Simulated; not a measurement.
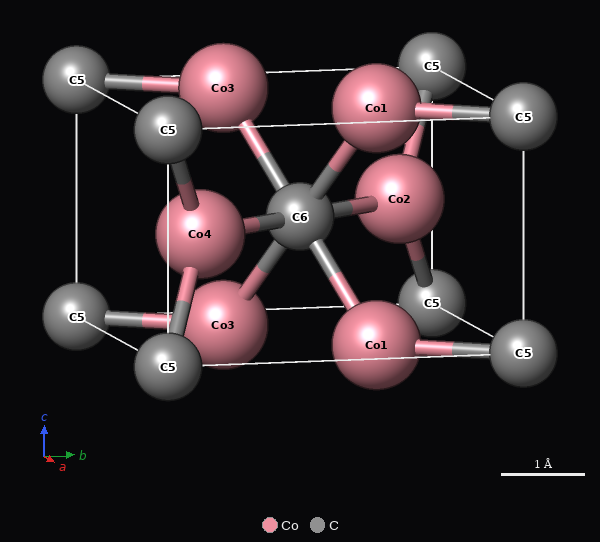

Fig. 1: The structure as given in the input (ball-and-stick view of the cell of the calculation, seen slightly off an axis; atoms are numbered from 1 in the order of the input). An atom can appear more than once, as a periodic image. Near neighbours in the periodic cell (some may lie outside the picture): Co has 3 C at 1.91 to 1.92 Å; C has 6 Co at 1.91 to 1.92 Å.

**Run report: Co2C, geometry relaxation (part 1 of 2)**

Co2C (6 atoms in the cell), computed with DFT PBEsol, scalar-relativistic, plane waves, PAW, no spin polarisation.

The structure derives from an entry of the Crystallography Open Database. Figures and captions count atoms from 1; the log counts them from 0 in places.

### Input
```yaml
crystal:
  lattice:
    - [4.3707, 0.0, 0.0]
    - [0.0, 4.4465, 0.0]
    - [0.0, 0.0, 2.8969]
  atoms:
    - { symbol: Co, position: [0.742, 0.653, 0.0] }
    - { symbol: Co, position: [0.242, 0.847, 0.5] }
    - { symbol: Co, position: [0.258, 0.347, 0.0] }
    - { symbol: Co, position: [0.758, 0.153, 0.5] }
    - { symbol: C, position: [0.0, 0.0, 0.0] }
    - { symbol: C, position: [0.5, 0.5, 0.5] }
basis:
  ecutwfc: 420
kpoints:
  mp_grid: { grid: [4, 4, 8] }
hamiltonian:
  xc: pbesol
scf:
  occupations: { method: gaussian, width: 0.1 }
output:
  forces: true
  stress: true
  eigenvalues: true
relax:
  adjacent_minimum: "off"
  f_tol: 0.05
  max_steps: 80
  cell: { stress_tol: 0.5 }
```

Launch command:
```bash
dft run input.yaml --threads 1 --pin off --max-ram 2560MiB --backend cpu --events-out ev --progress --plain --runs-dir out
```

### What the program printed
```
Engine: dft, aarch64-unknown-linux-gnu
Pseudopotentials: kind: paw
Pseudopotential: Co, paw, valence charge 17, recommended cutoff 420 eV (normal), Co.paw
Pseudopotential: C, paw, valence charge 4, recommended cutoff 420 eV (normal), C.paw
Functional definition: PBEsol
  exchange = pbesol_x
  correlation = pbesol_c
Crystal: 6 atoms, lattice volume = 56.299 Å³
Basis set: ecut = 420 eV, 1097 PW (Γ), exchange–correlation on 60×60×40 points (8 copies of the dense FFT grid, shifted against one another)
Bands: 46, of which v1, the nominal top of the filled ones, is band 38 counted from 1 (37 counted from 0)
Symmetry: 8 space group operations
Space group: Pnnm (ITA 58), of the structure as read, at distance tolerance 3.8e-5 Å
k-points: 45 of 128
Non-local potential: Co, projectors of the file, l = 0: 3, l = 1: 2, l = 2: 3, l = 3: 1
Non-local potential: C, projectors of the file, l = 0: 2, l = 1: 2, l = 2: 1
PAW form: soft (Blöchl's): semilocal exchange-correlation on the pseudo side does not see the compensation charge
PAW frozen core: Co, regenerated for the run's functional, and the local potential with it (the file was generated under x = pbe(κ = 0.804, μ = 0.2195149727645171), c = pbe(β = 0.06672455060314922))
PAW frozen core: C, regenerated for the run's functional, and the local potential with it (the file was generated under x = pbe(κ = 0.804, μ = 0.2195149727645171), c = pbe(β = 0.06672455060314922))
PAW one-centre angular grid: Co, 590 points (default); XC on 64 Gauss nodes
PAW one-centre angular grid: C, 110 points (default); XC on 64 Gauss nodes
Initial density: superposition of atomic densities (neutral atoms: chi_scale 0, normalization atom), corrected by the library's trained network
Initial wavefunctions: pseudopotential atomic-orbital guess
Functional: x = pbesol(κ = 0.804, μ = 0.12345679012345678), c = pbesol(β = 0.046)
SCF iter   1: F=—  HF=-20865.042660 eV  |F-HF|=—  |Δ(HF+E_count)|=         —  Δρ=1.46e-2  dr2=5.26e-2  ethr=1.77e-3  ⟨swp⟩=6.2  Hψ=7020  notcnv=0  defer=4
preconditioner: auto → Kerker (q_TF=auto, 2.868 Å⁻¹)  [metal: Δε(μ)=0.006 eV  Ē_g=6.442 eV  σ=0.100 eV  W_gap=0.03  n_scr=20 (ndim 8)  ℏωp=32.8 eV  f_vac=0.000  D(μ)=5.13/eV (n_scr^D=66)]
SCF iter   2: F=—  HF=-20865.028949 eV  |F-HF|=—  |Δ(HF+E_count)|=   1.37e-2  Δρ=4.43e-3  dr2=5.94e-3  ethr=6.92e-5  ⟨swp⟩=2.1  Hψ=3510  notcnv=0  defer=82
SCF iter   3: F=—  HF=-20865.027271 eV  |F-HF|=—  |Δ(HF+E_count)|=   1.68e-3  Δρ=1.39e-3  dr2=7.54e-4  ethr=7.82e-6  ⟨swp⟩=2.0  Hψ=2421  notcnv=0  defer=82
SCF iter   4: F=—  HF=-20865.027071 eV  |F-HF|=—  |Δ(HF+E_count)|=   2.00e-4  Δρ=3.00e-4  dr2=3.05e-5  ethr=9.92e-7  ⟨swp⟩=2.1  Hψ=2817  notcnv=0  defer=82
SCF iter   5: F=—  HF=-20865.027137 eV  |F-HF|=—  |Δ(HF+E_count)|=   6.64e-5  Δρ=8.55e-5  dr2=2.83e-6  ethr=4.01e-8  ⟨swp⟩=2.3  Hψ=3171  notcnv=0  defer=82
SCF iter   6: F=—  HF=-20865.027137 eV  |F-HF|=—  |Δ(HF+E_count)|=   3.19e-7  Δρ=2.54e-5  dr2=1.91e-7  ethr=3.73e-9  ⟨swp⟩=2.0  Hψ=2718  notcnv=0  defer=82
SCF iter   7: F=-20865.027137 eV  HF=-20865.027137 eV  |F-HF|=3.75e-8  |Δ(HF+E_count)|=   5.08e-8  Δρ=1.29e-5  dr2=6.03e-8  ethr=1.32e-10  ⟨swp⟩=8.2  Hψ=8251  notcnv=0
SCF 1 converged in 7 iterations: F = -20865.027137 eV  dr2 = 6.03e-8
  greatest PAW one-centre occupation: 1.001 electrons in one spin orbital (limit 2), on the Co atom at site 2 (counted from 0), in its partial waves of l = 1
relax step   1: F+E_penalty+E_count = -20865.02713662 eV  Δ(F+E_penalty+E_count) = +0.000e0 eV  max|allowed force component| = 2.852e-1 eV/Å  Δτ_max = 0.0000 Å  P = -17.454 GPa  Ω = 56.299 Å³  (7 SCF iters, dr2 threshold 1.00e-7 eV, accepted)
Crystal: 6 atoms, lattice volume = 54.441 Å³
Basis set: ecut = 420 eV, 1065 PW (Γ), exchange–correlation on 60×60×40 points (8 copies of the dense FFT grid, shifted against one another)
Initial density: handed on by an earlier stage of this run
Initial wavefunctions: those handed on with the density
iter 1 solved again at ethr=7.69e-5 eV; its pass at ethr=3.10e-3 eV (dr2=5.85e-2 eV) is discarded
SCF iter   1: F=—  HF=-20865.198147 eV  |F-HF|=—  |Δ(HF+E_count)|=         —  Δρ=1.16e-2  dr2=6.09e-2  ethr=7.69e-5  ⟨swp⟩=1.1  Hψ=8396  notcnv=0
preconditioner: auto → Kerker (q_TF=auto, 2.884 Å⁻¹)  [metal: Δε(μ)=0.021 eV  Ē_g=6.652 eV  σ=0.100 eV  W_gap=0.12  n_scr=20 (ndim 8)  ℏωp=33.4 eV  f_vac=0.000  D(μ)=4.81/eV (n_scr^D=62)]
SCF iter   2: F=—  HF=-20865.190760 eV  |F-HF|=—  |Δ(HF+E_count)|=   7.39e-3  Δρ=4.76e-3  dr2=1.32e-2  ethr=7.69e-5  ⟨swp⟩=1.0  Hψ=2070  notcnv=0
SCF iter   3: F=—  HF=-20865.188321 eV  |F-HF|=—  |Δ(HF+E_count)|=   2.44e-3  Δρ=9.86e-4  dr2=6.27e-4  ethr=1.74e-5  ⟨swp⟩=2.0  Hψ=2339  notcnv=0
SCF iter   4: F=—  HF=-20865.188230 eV  |F-HF|=—  |Δ(HF+E_count)|=   9.07e-5  Δρ=4.92e-4  dr2=9.11e-5  ethr=8.25e-7  ⟨swp⟩=2.0  Hψ=2934  notcnv=0
SCF iter   5: F=—  HF=-20865.188258 eV  |F-HF|=—  |Δ(HF+E_count)|=   2.83e-5  Δρ=8.16e-5  dr2=4.39e-6  ethr=1.20e-7  ⟨swp⟩=2.1  Hψ=2551  notcnv=0
SCF iter   6: F=—  HF=-20865.188258 eV  |F-HF|=—  |Δ(HF+E_count)|=   6.68e-7  Δρ=3.80e-5  dr2=6.48e-7  ethr=7.89e-10  ⟨swp⟩=6.6  Hψ=8996  notcnv=0
SCF iter   7: F=-20865.188258 eV  HF=-20865.188258 eV  |F-HF|=3.49e-8  |Δ(HF+E_count)|=   2.31e-7  Δρ=1.61e-5  dr2=8.28e-8  ethr=7.89e-10  ⟨swp⟩=4.8  Hψ=8131  notcnv=0
SCF 2 converged in 7 iterations: F = -20865.188258 eV  dr2 = 8.28e-8
relax step   2: F+E_penalty+E_count = -20865.18825751 eV  Δ(F+E_penalty+E_count) = -1.611e-1 eV  max|allowed force component| = 1.760e-1 eV/Å  Δτ_max = 0.0064 Å  P = -9.122 GPa  Ω = 54.441 Å³  energy of the carried Pulay correction = +4.182e-3 eV  (7 SCF iters, dr2 threshold 6.00e-7 eV, accepted)
Crystal: 6 atoms, lattice volume = 52.533 Å³
Basis set: ecut = 420 eV, 1017 PW (Γ), exchange–correlation on 60×60×40 points (8 copies of the dense FFT grid, shifted against one another)
iter 1 solved again at ethr=8.58e-5 eV; its pass at ethr=3.10e-3 eV (dr2=6.52e-2 eV) is discarded
SCF iter   1: F=—  HF=-20865.256577 eV  |F-HF|=—  |Δ(HF+E_count)|=         —  Δρ=1.24e-2  dr2=6.82e-2  ethr=8.58e-5  ⟨swp⟩=1.1  Hψ=8551  notcnv=0
preconditioner: auto → Kerker (q_TF=auto, 2.901 Å⁻¹)  [metal: Δε(μ)=0.014 eV  Ē_g=6.896 eV  σ=0.100 eV  W_gap=0.08  n_scr=18 (ndim 8)  ℏωp=34.0 eV  f_vac=0.000  D(μ)=4.32/eV (n_scr^D=46)]
SCF iter   2: F=—  HF=-20865.248090 eV  |F-HF|=—  |Δ(HF+E_count)|=   8.49e-3  Δρ=5.17e-3  dr2=1.54e-2  ethr=8.58e-5  ⟨swp⟩=1.0  Hψ=2070  notcnv=0
SCF iter   3: F=—  HF=-20865.245160 eV  |F-HF|=—  |Δ(HF+E_count)|=   2.93e-3  Δρ=1.15e-3  dr2=7.94e-4  ethr=2.02e-5  ⟨swp⟩=2.0  Hψ=2405  notcnv=0
SCF iter   4: F=—  HF=-20865.245014 eV  |F-HF|=—  |Δ(HF+E_count)|=   1.45e-4  Δρ=6.06e-4  dr2=1.37e-4  ethr=1.05e-6  ⟨swp⟩=2.0  Hψ=2977  notcnv=0
SCF iter   5: F=—  HF=-20865.244999 eV  |F-HF|=—  |Δ(HF+E_count)|=   1.57e-5  Δρ=1.02e-4  dr2=6.52e-6  ethr=1.80e-7  ⟨swp⟩=2.1  Hψ=2512  notcnv=0
SCF iter   6: F=—  HF=-20865.244997 eV  |F-HF|=—  |Δ(HF+E_count)|=   1.16e-6  Δρ=4.24e-5  dr2=8.62e-7  ethr=8.58e-9  ⟨swp⟩=2.1  Hψ=2984  notcnv=0
SCF iter   7: F=-20865.244997 eV  HF=-20865.244997 eV  |F-HF|=2.77e-8  |Δ(HF+E_count)|=   3.23e-7  Δρ=1.64e-5  dr2=8.32e-8  ethr=7.89e-10  ⟨swp⟩=5.2  Hψ=8471  notcnv=0
SCF 3 converged in 7 iterations: F = -20865.244997 eV  dr2 = 8.32e-8
  greatest PAW one-centre occupation: 1.001 electrons in one spin orbital (limit 2), on the Co atom at site 3 (counted from 0), in its partial waves of l = 1
relax step   3: F+E_penalty+E_count = -20865.24499700 eV  Δ(F+E_penalty+E_count) = -5.674e-2 eV  max|allowed force component| = 4.170e-2 eV/Å  Δτ_max = 0.0090 Å  P = +1.298 GPa  Ω = 52.533 Å³  energy of the carried Pulay correction = +8.628e-3 eV  (7 SCF iters, dr2 threshold 6.00e-7 eV, accepted)
Crystal: 6 atoms, lattice volume = 52.745 Å³
iter 1 solved again at ethr=1.34e-6 eV; its pass at ethr=3.10e-3 eV (dr2=1.02e-3 eV) is discarded
SCF iter   1: F=—  HF=-20865.245744 eV  |F-HF|=—  |Δ(HF+E_count)|=         —  Δρ=1.53e-3  dr2=1.02e-3  ethr=1.34e-6  ⟨swp⟩=2.0  Hψ=8301  notcnv=0
preconditioner: auto → Kerker (q_TF=auto, 2.900 Å⁻¹)  [metal: Δε(μ)=0.013 eV  Ē_g=6.870 eV  σ=0.100 eV  W_gap=0.08  n_scr=18 (ndim 8)  ℏωp=33.9 eV  f_vac=0.000  D(μ)=4.27/eV (n_scr^D=46)]
SCF iter   2: F=—  HF=-20865.245623 eV  |F-HF|=—  |Δ(HF+E_count)|=   1.22e-4  Δρ=6.52e-4  dr2=2.32e-4  ethr=1.34e-6  ⟨swp⟩=1.0  Hψ=2070  notcnv=0
SCF iter   3: F=—  HF=-20865.245596 eV  |F-HF|=—  |Δ(HF+E_count)|=   2.69e-5  Δρ=1.20e-4  dr2=8.64e-6  ethr=3.05e-7  ⟨swp⟩=2.0  Hψ=2386  notcnv=0
SCF iter   4: F=—  HF=-20865.245595 eV  |F-HF|=—  |Δ(HF+E_count)|=   1.00e-6  Δρ=6.56e-5  dr2=1.33e-6  ethr=1.14e-8  ⟨swp⟩=2.0  Hψ=3000  notcnv=0
iter 5 did not close the SCF: its close was put off for the readings that it lacked (scf_convergence_deferred on its scf_iter line)
SCF iter   5: F=-20865.245594 eV  HF=-20865.245594 eV  |F-HF|=3.60e-8  |Δ(HF+E_count)|=   2.87e-7  Δρ=1.31e-5  dr2=5.69e-8  ethr=1.75e-9  ⟨swp⟩=2.1  Hψ=2570  notcnv=0
SCF iter   6: F=-20865.245594 eV  HF=-20865.245594 eV  |F-HF|=4.41e-9  |Δ(HF+E_count)|=   1.22e-8  Δρ=5.07e-6  dr2=1.00e-8  ethr=7.48e-11  ⟨swp⟩=2.3  Hψ=6535  notcnv=0
SCF 4 converged in 6 iterations: F = -20865.245594 eV  dr2 = 1.00e-8
relax step   4: F+E_penalty+E_count = -20865.24559431 eV  Δ(F+E_penalty+E_count) = -5.973e-4 eV  max|allowed force component| = 2.848e-2 eV/Å  Δτ_max = 0.0013 Å  P = +0.048 GPa  Ω = 52.745 Å³  energy of the carried Pulay correction = +8.125e-3 eV  (6 SCF iters, dr2 threshold 6.00e-7 eV, accepted)
Initial wavefunctions: pseudopotential atomic-orbital guess (no wavefunctions were taken with the density)
iter 1 solved again at ethr=2.55e-7 eV; its pass at ethr=3.10e-3 eV (dr2=1.94e-4 eV) is discarded
SCF iter   1: F=—  HF=-20865.239544 eV  |F-HF|=—  |Δ(HF+E_count)|=         —  Δρ=4.42e-4  dr2=1.77e-5  ethr=2.55e-7  ⟨swp⟩=3.4  Hψ=11792  notcnv=0
SCF iter   2: F=—  HF=-20865.239571 eV  |F-HF|=—  |Δ(HF+E_count)|=   2.70e-5  Δρ=2.81e-4  dr2=1.07e-5  ethr=2.33e-8  ⟨swp⟩=2.4  Hψ=3490  notcnv=0
SCF iter   3: F=—  HF=-20865.239558 eV  |F-HF|=—  |Δ(HF+E_count)|=   1.34e-5  Δρ=5.54e-5  dr2=5.16e-7  ethr=1.41e-8  ⟨swp⟩=2.1  Hψ=2499  notcnv=0
SCF iter   4: F=—  HF=-20865.239563 eV  |F-HF|=—  |Δ(HF+E_count)|=   5.30e-6  Δρ=7.48e-6  dr2=6.90e-9  ethr=6.78e-10  ⟨swp⟩=2.4  Hψ=3386  notcnv=0
iter 5 did not close the SCF: its close was put off for the readings that it lacked (scf_convergence_deferred on its scf_iter line)
SCF iter   5: F=-20865.239563 eV  HF=-20865.239563 eV  |F-HF|=1.29e-9  |Δ(HF+E_count)|=   4.87e-8  Δρ=3.43e-6  dr2=3.03e-9  ethr=9.08e-12  ⟨swp⟩=2.1  Hψ=3806  notcnv=0
SCF iter   6: F=-20865.239563 eV  HF=-20865.239563 eV  |F-HF|=1.24e-10  |Δ(HF+E_count)|=  6.55e-11  Δρ=7.48e-7  dr2=1.42e-10  ethr=3.99e-12  ⟨swp⟩=2.5  Hψ=6164  notcnv=0
SCF 5 converged in 6 iterations: F = -20865.239563 eV  dr2 = 1.42e-10
relax step   5: F+E_penalty+E_count = -20865.23956331 eV  Δ(F+E_penalty+E_count) = +6.031e-3 eV  max|allowed force component| = 2.875e-2 eV/Å  Δτ_max = 0.0000 Å  P = -0.103 GPa  Ω = 52.745 Å³  stress off target by 1.90e-1 GPa  SCF on the basis re-selected at this cell (its energy is not comparable with the rows above)  (6 SCF iters)
```

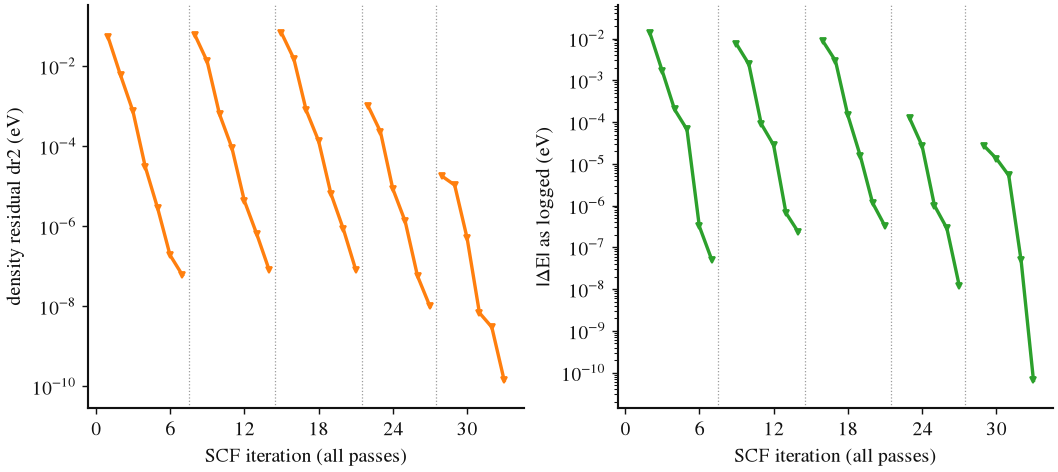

Fig. 2: Convergence of the self-consistent field: density residual dr2 and size of the energy change against the SCF iteration. The dotted lines part the SCF passes of the relaxation: geometry steps, rejected trials and re-solves on a re-selected basis. The 5 passes take 6 to 7 iterations each, 33 in all.

Timing: a run of the PBEsol cell relaxation behind this (6 atoms in its input) took 40 s of wall time on one thread of Arm Neoverse V1, with a peak memory of 0.34 GiB. The host was shared, and the program was a development build.
